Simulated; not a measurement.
**Ti: single-point calculation**

Ti (Im-3m, 11 atoms in the cell), computed with DFT PBE, scalar-relativistic, plane waves, PAW, no spin polarisation.

The structure derives from an entry of the Crystallography Open Database. It belongs to a series of runs on one base structure; here: bulk in the cell of the (3 1 1) plane.

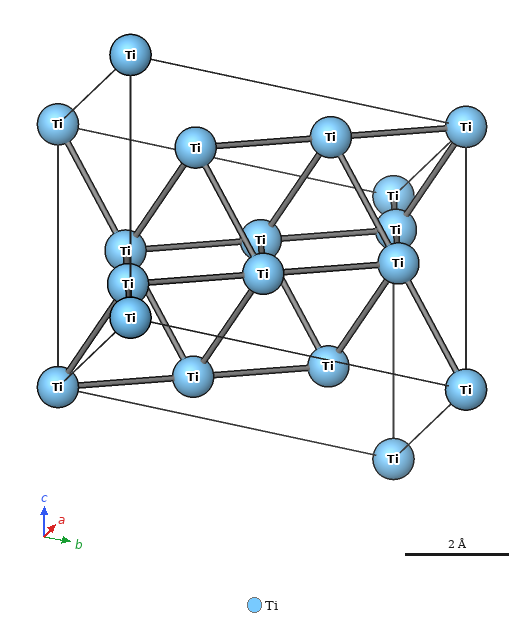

The structure (ball-and-stick view of the cell of the calculation, seen at an oblique angle). An atom can appear more than once, as a periodic image.

## Input
```yaml
crystal:
  lattice:
    - [4.6039800672, 0.0, 0.0]
    - [-2.3019900336, 7.6348372127, 0.0]
    - [0.0, 0.0, 5.3986451663]
  atoms:
    - { symbol: Ti, position: [0.0, 0.0, 0.0] }
    - { symbol: Ti, position: [0.3636363636, 0.7272727273, 0.1818181818] }
    - { symbol: Ti, position: [0.7272727273, 0.4545454545, 0.3636363636] }
    - { symbol: Ti, position: [0.0909090909, 0.1818181818, 0.5454545455] }
    - { symbol: Ti, position: [0.4545454545, 0.9090909091, 0.7272727273] }
    - { symbol: Ti, position: [0.8181818182, 0.6363636364, 0.9090909091] }
    - { symbol: Ti, position: [0.1818181818, 0.3636363636, 0.0909090909] }
    - { symbol: Ti, position: [0.5454545455, 0.0909090909, 0.2727272727] }
    - { symbol: Ti, position: [0.9090909091, 0.8181818182, 0.4545454545] }
    - { symbol: Ti, position: [0.2727272727, 0.5454545455, 0.6363636364] }
    - { symbol: Ti, position: [0.6363636364, 0.2727272727, 0.8181818182] }
basis:
  ecutwfc: 420
kpoints:
  mp_grid: { grid: [8, 8, 6] }
hamiltonian:
  xc: pbe
scf:
  occupations: { method: gaussian, width: 0.1 }
output:
  forces: true
  stress: true
  eigenvalues: true
```

Launch command:
```bash
dft run input.yaml --threads 4 --pin off --max-ram 11264MiB --backend cpu --events-out ev --progress --plain --runs-dir out
```

## What the program printed
```
Engine: dft, x86_64-unknown-linux-gnu
Pseudopotentials: kind: paw
Pseudopotential: Ti, paw, valence charge 12, recommended cutoff 420 eV (normal), Ti.paw
Functional definition: PBE
  parameter kappa = 0.804
  parameter beta = 0.06672455060314922
  exchange = pbe_x(kappa = kappa, mu = beta*pi^2/3)
  correlation = pbe_c(beta = beta)
Crystal: 11 atoms, lattice volume = 189.766 Å³
Basis set: ecut = 420 eV, 3673 PW (Γ), exchange–correlation on 64×108×80 points (8 copies of the dense FFT grid, shifted against one another)
Bands: 80, of which v1, the nominal top of the filled ones, is band 66 counted from 1 (65 counted from 0)
Symmetry: 44 space group operations
Space group: Im-3m (ITA 229), of the structure as read, at distance tolerance 5.7e-5 Å
k-points: 114 of 384
Non-local potential: Ti, projectors of the file, l = 0: 3, l = 1: 2, l = 2: 3, l = 3: 1
PAW form: soft (Blöchl's): semilocal exchange-correlation on the pseudo side does not see the compensation charge
PAW one-centre angular grid: Ti, 590 points (default); XC on 64 Gauss nodes
Initial density: superposition of atomic densities (neutral atoms: chi_scale 0, normalization atom), corrected by the library's trained network
Initial wavefunctions: pseudopotential atomic-orbital guess
Functional: x = pbe(κ = 0.804, μ = 0.2195149727645171), c = pbe(β = 0.06672455060314922)
SCF iter   1: F=—  HF=-27495.178711 eV  |F-HF|=—  |Δ(HF+E_count)|=         —  Δρ=2.34e-3  dr2=9.65e-3  ethr=1.77e-3  ⟨swp⟩=6.7  Hψ=35796  notcnv=0
preconditioner: auto → Kerker (q_TF=auto, 2.568 Å⁻¹)  [metal: Δε(μ)=0.002 eV  Ē_g=2.254 eV  σ=0.100 eV  W_gap=0.01  n_scr=50 (ndim 8)  ℏωp=17.9 eV  f_vac=0.000  D(μ)=23.76/eV (n_scr^D=356)]
SCF iter   2: F=—  HF=-27495.179025 eV  |F-HF|=—  |Δ(HF+E_count)|=   3.14e-4  Δρ=1.02e-3  dr2=1.12e-3  ethr=7.31e-6  ⟨swp⟩=2.0  Hψ=12418  notcnv=0
SCF iter   3: F=—  HF=-27495.179399 eV  |F-HF|=—  |Δ(HF+E_count)|=   3.73e-4  Δρ=3.74e-4  dr2=2.08e-4  ethr=8.46e-7  ⟨swp⟩=1.7  Hψ=9240  notcnv=0
SCF iter   4: F=—  HF=-27495.179409 eV  |F-HF|=—  |Δ(HF+E_count)|=   9.92e-6  Δρ=6.05e-5  dr2=4.83e-6  ethr=1.57e-7  ⟨swp⟩=2.0  Hψ=11234  notcnv=0
SCF iter   5: F=—  HF=-27495.179400 eV  |F-HF|=—  |Δ(HF+E_count)|=   8.34e-6  Δρ=9.05e-6  dr2=7.23e-8  ethr=3.66e-9  ⟨swp⟩=2.1  Hψ=11546  notcnv=0  defer=1
SCF iter   6: F=-27495.179400 eV  HF=-27495.179400 eV  |F-HF|=1.52e-9  |Δ(HF+E_count)|=   1.10e-7  Δρ=1.98e-6  dr2=4.96e-9  ethr=5.48e-11  ⟨swp⟩=7.5  Hψ=30263  notcnv=0
SCF 1 converged in 6 iterations: F = -27495.179400 eV  dr2 = 4.96e-9
  greatest PAW one-centre occupation: 0.999 electrons in one spin orbital (limit 2), on the Ti atom at site 10 (counted from 0), in its partial waves of l = 0
```

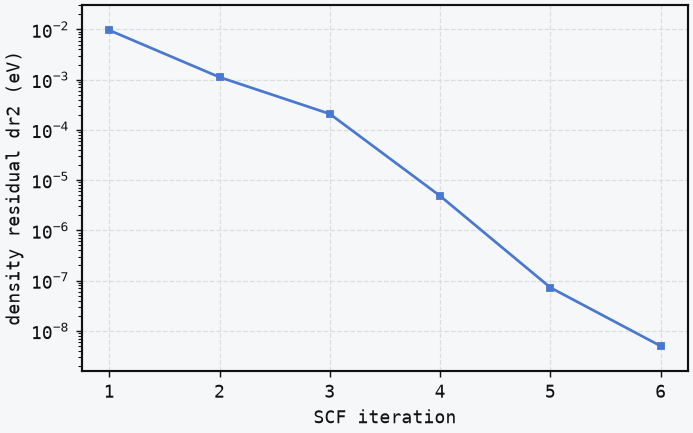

Convergence of the self-consistent field: density residual dr2 against the SCF iteration. The residual falls at every step.

```
SCF converged after 6 iterations
Free energy (F): -27495.179400 eV
Harris-Foulkes:  -27495.179400 eV  (|F-HF|=1.52e-9)
Internal energy: -27495.061456 eV  (E = F + TS)
E sigma→0 (E₀):  -27495.120428 eV
Entropy (-TS):   -0.117944 eV (-10.722 meV/atom)
Fermi energy:    13.230347 eV
--- Per-component energies (eV) ---
  E_band       = -1708.686407
  E_kinetic    = 3001.023444
  E_local      = -8906.555001  (includes V_loc(G=0)·N_el)
  E_nonlocal   = 92.582177
  E_hartree    = 3664.637814
  E_xc         = -1072.179776
  E_vxc        = -1341.415199  (∫ρ·V_xc dr)
  E_paw        = -11525.796320  (= ΣΔE_a)
  E_vpaw       = -1883.605915  (= ΣTr[D̂ρ^β])
  E_aug_tail   = 0.001315  (compensation charges beyond the density's cutoff)
  E_ewald      = -12748.775109
  E_smearing   = -0.117944  (= −TS)
  E_closure    = -0.000000  (closes the sum)
  Σ components = -27495.179400   (vs F -27495.179400, Δ=0.00e0)
--- Forces (eV/Å), atoms counted from 1 ---
  atom   1  Ti     0.00000000     0.00000000     0.00000000
  atom   2  Ti    -0.00000000    -0.00000000    -0.00000000
  atom   3  Ti    -0.00000000    -0.00000000     0.00000000
  atom   4  Ti     0.00000000     0.00000000     0.00000000
  atom   5  Ti     0.00000000     0.00000000     0.00000000
  atom   6  Ti    -0.00000000     0.00000000     0.00000000
  atom   7  Ti     0.00000000    -0.00000000     0.00000000
  atom   8  Ti    -0.00000000     0.00000000    -0.00000000
  atom   9  Ti    -0.00000000     0.00000000    -0.00000000
  atom  10  Ti     0.00000000     0.00000000     0.00000000
  atom  11  Ti    -0.00000000     0.00000000     0.00000000
  max |Σ_I F_I| component: 8.54e-25 eV/Å
--- Stress (GPa, compression-positive) ---
       -0.033715       0.000000      -0.000000
        0.000000      -0.078176       0.076194
       -0.000000       0.076194       0.034147
  P = ⅓ Tr σ = -0.0259 GPa (-0.259 kbar)
--- Band table (eV; the first three rows and the last of 114) ---
  k-point 0: bands = ["-43.2420", "-43.1536", "-43.1536", "-43.0988", "-43.0988", "-43.0985", "-43.0985", "-43.0894", "-43.0894", "-43.0492", "-43.0492", "-19.7450", "-19.7450", "-19.6546", "-19.6546", "-19.6210", "-19.6210", "-19.6044", "-19.6044", "-19.5514", "-19.5514", "-19.5077", "-19.5077", "-19.4075", "-19.4075", "-19.4060", "-19.4060", "-19.4031", "-19.4031", "-19.3909", "-19.3909", "-19.3038", "-19.3038", "-19.2193", "-19.2193", "-19.2038", "-19.2038", "-19.1878", "-19.1878", "-19.1531", "-19.1531", "-19.1060", "-19.1053", "-19.1053", "7.2894", "9.9289", "9.9289", "11.3268", "11.3268", "11.4062", "11.4062", "11.6440", "11.6440", "11.8756", "11.8756", "12.2495", "12.2495", "12.5513", "12.5513", "12.6533", "12.6533", "12.8644", "12.8644", "13.1766", "13.1766", "13.2100", "13.2100", "13.2167", "13.2167", "13.2399", "13.2399", "13.5531", "13.5531", "14.2301", "14.2301", "14.2305", "14.8476", "14.8476", "15.4377", "15.4377"]
  k-point 1: bands = ["-43.2354", "-43.1506", "-43.1495", "-43.1253", "-43.1052", "-43.0956", "-43.0945", "-43.0821", "-43.0803", "-43.0738", "-43.0288", "-19.7420", "-19.7183", "-19.6716", "-19.6631", "-19.6344", "-19.6018", "-19.5911", "-19.5763", "-19.5625", "-19.5466", "-19.5040", "-19.4958", "-19.4944", "-19.4563", "-19.4360", "-19.4152", "-19.3978", "-19.3884", "-19.3622", "-19.3216", "-19.3110", "-19.2506", "-19.2305", "-19.2223", "-19.2192", "-19.2026", "-19.1854", "-19.1803", "-19.1717", "-19.1385", "-19.1203", "-19.1144", "-19.1102", "7.4630", "9.9433", "10.0737", "10.6117", "11.3783", "11.4137", "11.4698", "11.4917", "11.6415", "11.6903", "12.0064", "12.3287", "12.4145", "12.5663", "12.5731", "12.6446", "12.6954", "12.8674", "12.9712", "13.0284", "13.0746", "13.1043", "13.1190", "13.2025", "13.3012", "13.3292", "13.4211", "13.5851", "13.6270", "14.1343", "14.1765", "14.1988", "14.3419", "15.2321", "15.2330", "15.3778"]
  k-point 2: bands = ["-43.2167", "-43.1568", "-43.1401", "-43.1399", "-43.1154", "-43.0992", "-43.0967", "-43.0955", "-43.0746", "-43.0710", "-43.0153", "-19.7105", "-19.6955", "-19.6640", "-19.6349", "-19.6284", "-19.6183", "-19.5916", "-19.5857", "-19.5798", "-19.5708", "-19.5573", "-19.4954", "-19.4832", "-19.4542", "-19.4428", "-19.4400", "-19.3955", "-19.3886", "-19.3222", "-19.2697", "-19.2634", "-19.2510", "-19.2469", "-19.2327", "-19.2280", "-19.2268", "-19.2035", "-19.1644", "-19.1602", "-19.1585", "-19.1415", "-19.1235", "-19.1088", "7.9645", "9.6687", "10.1384", "10.3632", "11.0666", "11.1894", "11.1974", "11.2817", "11.6469", "11.8239", "12.3418", "12.3648", "12.5264", "12.6113", "12.6582", "12.6658", "12.7003", "12.7018", "12.8113", "12.9871", "13.0213", "13.1431", "13.1877", "13.2188", "13.3102", "13.4685", "13.5669", "13.5998", "13.6968", "13.7480", "14.0305", "14.0898", "14.6694", "15.1726", "15.2608", "15.3631"]
  k-point 113: bands = ["-43.1423", "-43.1423", "-43.1308", "-43.1308", "-43.1203", "-43.1203", "-43.1094", "-43.1094", "-43.0792", "-43.0792", "-43.0583", "-19.7676", "-19.7676", "-19.6881", "-19.6320", "-19.6320", "-19.6166", "-19.6166", "-19.5962", "-19.5962", "-19.5951", "-19.5951", "-19.4529", "-19.4328", "-19.4328", "-19.3488", "-19.3212", "-19.3212", "-19.3196", "-19.3196", "-19.3180", "-19.3180", "-19.2775", "-19.2775", "-19.2567", "-19.2567", "-19.2107", "-19.2107", "-19.1675", "-19.1675", "-19.1459", "-19.1459", "-19.1182", "-19.1182", "10.2569", "10.2569", "10.6290", "10.6290", "10.7230", "10.7230", "10.7984", "10.7984", "11.4941", "11.4941", "11.6736", "12.1904", "12.4402", "12.4402", "12.8505", "12.8505", "12.9218", "12.9218", "13.0680", "13.0680", "13.0885", "13.0885", "13.1796", "13.1796", "13.2239", "13.2239", "13.7059", "13.7059", "14.0617", "14.0617", "14.2680", "14.2680", "14.4634", "15.1211", "15.1375", "15.1375"]
```

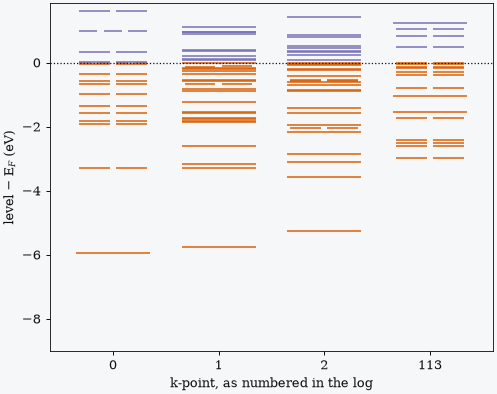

Kohn–Sham levels near the Fermi level (dotted) at the few k-points that the log prints; levels within 0.02 eV of each other stand side by side. The system is metallic on the full mesh.

## Summary

```tsv
quantity	value
outcome	converged
space group (tolerance 0.01 Å)	Im-3m (229)
electrons treated	132
free energy	−27495.1794 eV
Fermi energy	13.230 eV
gap on the k-point mesh	none (metallic)
pressure	−0.03 GPa
largest force (length of the vector)	under 0.001 eV/Å
hardware	4 threads of AMD EPYC (Zen 5), 32 GiB of memory available, shared host
wall time	10 s (CPU time 39 s)
peak memory	1.6 GiB
```
